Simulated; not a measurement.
## Single-point calculation of In$_{2}$Se$_{3}$

- system: In$_{2}$Se$_{3}$ (P-1, 5 atoms in the cell)
- method: DFT LDA, scalar-relativistic, plane waves, PAW, no spin polarisation

The structure derives from a Materials Project entry. Figures and captions count atoms from 1; the log counts them from 0 in places.

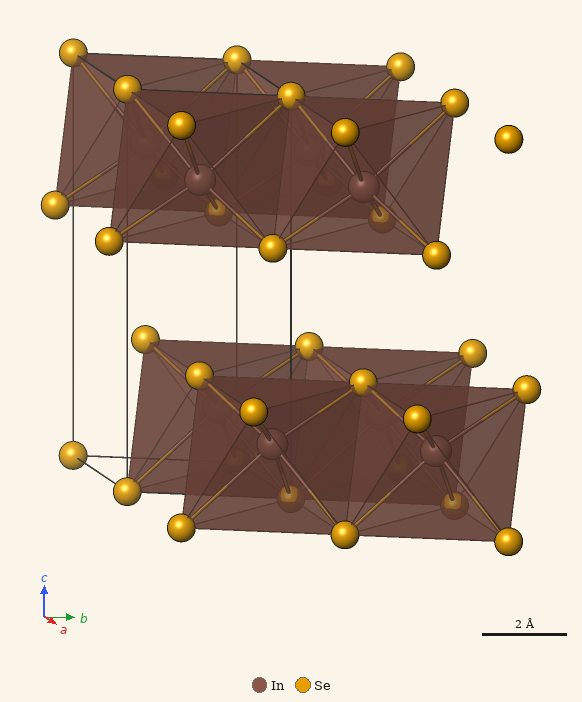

Fig. 1: The structure (polyhedral view of the cell of the calculation, repeated 2 × 2 × 1, seen slightly off an axis; polyhedra are completed across the faces of the cell). An atom can appear more than once, as a periodic image.

The input
```yaml
crystal:
  lattice:
    - [3.9754087609, 0.0, 0.0]
    - [1.986098734, 3.4440312671, 0.0]
    - [0.0164400351, 0.028333768, 9.864078364]
  atoms:
    - { symbol: In, position: [0.33315194, 0.33416877, 0.8103707] }
    - { symbol: In, position: [0.66684806, 0.66583123, 0.1896293] }
    - { symbol: Se, position: [0.0, 0.0, 0.0] }
    - { symbol: Se, position: [0.3334388, 0.33118431, 0.32365472] }
    - { symbol: Se, position: [0.6665612, 0.66881569, 0.67634528] }
basis:
  ecutwfc: 420
kpoints:
  mp_grid: { grid: [6, 6, 2] }
hamiltonian:
  xc: lda
scf:
  occupations: { method: gaussian, width: 0.1 }
output:
  forces: true
  stress: true
  eigenvalues: true
```

Launch command:
```bash
dft run input.yaml --threads 4 --pin off --max-ram 12288MiB --backend cpu --events-out ev --progress --plain --runs-dir out
```

The program's output
```
Engine: dft, x86_64-unknown-linux-gnu
Pseudopotentials: kind: paw
Pseudopotential: In, paw, valence charge 13, recommended cutoff 420 eV (normal), In.paw
Pseudopotential: Se, paw, valence charge 16, recommended cutoff 420 eV (normal), Se.paw
Functional definition: SPW92
  exchange = slater_x
  correlation = pw_c
Crystal: 5 atoms, lattice volume = 135.053 Å³
Basis set: ecut = 420 eV, 2667 PW (Γ)
Bands: 45, of which v1, the nominal top of the filled ones, is band 37 counted from 1 (36 counted from 0)
Symmetry: 2 space group operations
Space group: P-1 (ITA 2), of the structure as read, at distance tolerance 5.1e-5 Å
k-points: 40 of 72
Non-local potential: In, projectors of the file, l = 0: 2, l = 1: 2, l = 2: 2, l = 3: 2
Non-local potential: Se, projectors of the file, l = 0: 2, l = 1: 2, l = 2: 3, l = 3: 1
PAW form: soft (Blöchl's): semilocal exchange-correlation on the pseudo side does not see the compensation charge
PAW frozen core: In, regenerated for the run's functional, and the local potential with it (the file was generated under x = pbe(κ = 0.804, μ = 0.2195149727645171), c = pbe(β = 0.06672455060314922))
PAW frozen core: Se, regenerated for the run's functional, and the local potential with it (the file was generated under x = pbe(κ = 0.804, μ = 0.2195149727645171), c = pbe(β = 0.06672455060314922))
PAW one-centre angular grid: In, 590 points (default); XC on 64 Gauss nodes
PAW one-centre angular grid: Se, 590 points (default); XC on 64 Gauss nodes
Initial density: superposition of atomic densities (neutral atoms: chi_scale 0, normalization atom), corrected by the library's trained network
Initial wavefunctions: pseudopotential atomic-orbital guess
Functional: x = slater, c = lda
SCF iter   1: F=—  HF=-27066.342983 eV  |F-HF|=—  |Δ(HF+E_count)|=         —  Δρ=6.91e-3  dr2=4.37e-2  ethr=1.77e-3  ⟨swp⟩=6.4  Hψ=7186  notcnv=0  defer=24
preconditioner: auto → LDOS  [insulator: Δε(μ)=0.407 eV  Ē_g=13.772 eV  σ=0.100 eV  W_gap=0.52  n_scr=36 (ndim 8)  ℏωp=21.2 eV  f_vac=0.115  D(μ)=1.42/eV (n_scr^D=4)  ε∞_Penn≈3.4  β→1.0]
SCF iter   2: F=—  HF=-27066.335647 eV  |F-HF|=—  |Δ(HF+E_count)|=   7.34e-3  Δρ=3.71e-3  dr2=1.65e-2  ethr=5.91e-5  ⟨swp⟩=2.0  Hψ=3230  notcnv=0  defer=89
SCF iter   3: F=—  HF=-27066.328245 eV  |F-HF|=—  |Δ(HF+E_count)|=   7.40e-3  Δρ=6.61e-4  dr2=4.96e-4  ethr=2.23e-5  ⟨swp⟩=2.0  Hψ=2605  notcnv=0  defer=89
SCF iter   4: F=—  HF=-27066.327994 eV  |F-HF|=—  |Δ(HF+E_count)|=   2.50e-4  Δρ=9.46e-5  dr2=9.38e-6  ethr=6.70e-7  ⟨swp⟩=2.0  Hψ=3194  notcnv=0  defer=89
SCF iter   5: F=—  HF=-27066.327989 eV  |F-HF|=—  |Δ(HF+E_count)|=   4.90e-6  Δρ=2.17e-5  dr2=1.04e-6  ethr=1.27e-8  ⟨swp⟩=2.0  Hψ=3194  notcnv=0  defer=89
SCF iter   6: F=-27066.327989 eV  HF=-27066.327989 eV  |F-HF|=3.04e-8  |Δ(HF+E_count)|=   2.02e-7  Δρ=5.05e-6  dr2=5.53e-8  ethr=1.35e-10  ⟨swp⟩=8.1  Hψ=9378  notcnv=0
SCF 1 converged in 6 iterations: F = -27066.327989 eV  dr2 = 5.53e-8
  greatest PAW one-centre occupation: 1.000 electrons in one spin orbital (limit 2), on the Se atom at site 4 (counted from 0), in its partial waves of l = 2
SCF converged after 6 iterations
Free energy (F): -27066.327989 eV
Harris-Foulkes:  -27066.327989 eV  (|F-HF|=3.04e-8)
Internal energy: -27066.321610 eV  (E = F + TS)
E sigma→0 (E₀):  -27066.324799 eV
Entropy (-TS):   -0.006379 eV (-1.276 meV/atom)
Fermi energy:    6.877655 eV
--- Per-component energies (eV) ---
  E_band       = -1291.365837
  E_kinetic    = 844.505482
  E_local      = -10650.085471  (includes V_loc(G=0)·N_el)
  E_nonlocal   = -1025.171809
  E_hartree    = 5003.155059
  E_xc         = -735.866697
  E_vxc        = -495.404146  (∫ρ·V_xc dr)
  E_paw        = -13515.204685  (= ΣΔE_a)
  E_vpaw       = 28.471266  (= ΣTr[D̂ρ^β])
  E_aug_tail   = -0.001778  (compensation charges beyond the density's cutoff)
  E_ewald      = -6994.872871
  E_core_change = 7.221160  (= ΣΔE_core)
  E_smearing   = -0.006379  (= −TS)
  E_closure    = 0.000000  (closes the sum)
  Σ components = -27066.327989   (vs F -27066.327989, Δ=0.00e0)
--- Forces (eV/Å), atoms counted from 1 ---
  atom   1  In     0.00244422     0.00300446     0.09224351
  atom   2  In    -0.00244422    -0.00300446    -0.09224351
  atom   3  Se     0.00000000     0.00000000     0.00000000
  atom   4  Se     0.00136630     0.00164712    -0.12552622
  atom   5  Se    -0.00136630    -0.00164712     0.12552622
  max |Σ_I F_I| component: 0.00e0 eV/Å
--- Stress (GPa, compression-positive) ---
       -2.743657       0.006358      -0.001422
        0.006358      -2.748566      -0.002648
       -0.001422      -0.002648      -2.601780
  P = ⅓ Tr σ = -2.6980 GPa (-26.980 kbar)
--- Band table (eV; the first three rows and the last of 40) ---
  k-point 0: bands = ["-40.0629", "-40.0627", "-40.0534", "-40.0531", "-40.0485", "-39.9712", "-39.9712", "-39.9711", "-39.9711", "-39.9461", "-39.9461", "-39.9460", "-39.9460", "-39.9365", "-39.9364", "-7.0972", "-7.0972", "-7.0852", "-7.0850", "-7.0758", "-7.0751", "-6.9887", "-6.9886", "-6.9781", "-6.9780", "-6.2930", "-5.6991", "-5.2327", "1.6351", "3.2365", "6.3024", "6.3077", "6.4400", "6.4480", "6.6429", "6.6553", "6.6581", "7.6030", "9.5469", "9.8808", "11.8178", "11.8229", "12.3997", "12.9381", "12.9455"]
  k-point 1: bands = ["-40.0629", "-40.0627", "-40.0534", "-40.0531", "-40.0485", "-39.9712", "-39.9712", "-39.9711", "-39.9711", "-39.9461", "-39.9461", "-39.9460", "-39.9460", "-39.9365", "-39.9364", "-7.0973", "-7.0973", "-7.0851", "-7.0849", "-7.0762", "-7.0748", "-6.9887", "-6.9886", "-6.9781", "-6.9780", "-6.2458", "-5.8236", "-5.1453", "1.4414", "3.7585", "5.6952", "6.2731", "6.2757", "6.5286", "6.5306", "6.5979", "6.6043", "8.7210", "9.1411", "9.8060", "11.7645", "11.7672", "12.5159", "13.0550", "13.0651"]
  k-point 2: bands = ["-40.0629", "-40.0627", "-40.0534", "-40.0531", "-40.0485", "-39.9711", "-39.9711", "-39.9711", "-39.9711", "-39.9461", "-39.9461", "-39.9460", "-39.9460", "-39.9364", "-39.9364", "-7.2329", "-7.1995", "-7.0855", "-7.0741", "-7.0348", "-7.0337", "-6.9960", "-6.9886", "-6.9811", "-6.9710", "-6.0835", "-5.4401", "-4.9778", "1.7473", "2.9562", "4.9355", "5.1386", "5.6885", "5.7102", "6.2304", "6.6736", "6.6880", "8.9765", "9.3434", "10.9499", "11.7804", "12.0285", "12.3059", "13.4560", "13.5802"]
  k-point 39: bands = ["-40.0629", "-40.0624", "-40.0535", "-40.0531", "-40.0483", "-39.9711", "-39.9711", "-39.9708", "-39.9708", "-39.9461", "-39.9461", "-39.9461", "-39.9460", "-39.9363", "-39.9363", "-7.5011", "-7.3983", "-7.0770", "-7.0561", "-7.0444", "-7.0223", "-6.9754", "-6.9563", "-6.9340", "-6.9299", "-5.1783", "-4.5938", "-4.3282", "0.9070", "1.7926", "2.7976", "4.5989", "4.6408", "4.7506", "5.3628", "6.5605", "6.6614", "7.3001", "9.1358", "10.2734", "12.3942", "12.4607", "12.5676", "12.8404", "14.4727"]
```

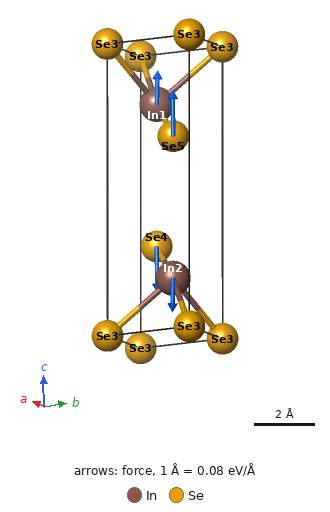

Fig. 2: Forces on the atoms as blue arrows (ball-and-stick view of the cell of the calculation, seen at an oblique angle; atoms are numbered from 1 in the order of the input). The largest act on Se4, Se5 (0.13 eV/Å); In1, In2 (0.09 eV/Å). The geometry is not a stationary point of this energy.

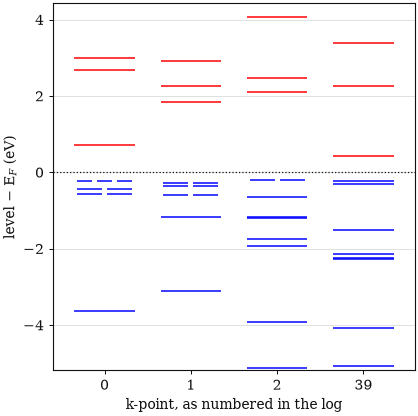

Fig. 3: Kohn–Sham levels near the Fermi level (dotted) at the few k-points that the log prints; levels within 0.02 eV of each other stand side by side. Among these points the highest filled and lowest empty levels are 0.61 eV apart; the gap on the full mesh, 0.07 eV, has an edge at a point that isn't printed.

Summary

- outcome: converged
- space group (tolerance 0.01 Å): P-1 (2)
- electrons treated: 74
- free energy: −27066.3280 eV
- Fermi energy: 6.878 eV
- gap on the k-point mesh: 0.07 eV
- pressure: −2.70 GPa
- largest force (length of the vector): 0.126 eV/Å
- hardware: 4 threads of Intel Xeon @ 2.50GHz (Skylake/Cascade Lake), 189 GiB of memory available, shared host
- wall time: 7.1 s (CPU time 24 s)
- peak memory: 0.57 GiB
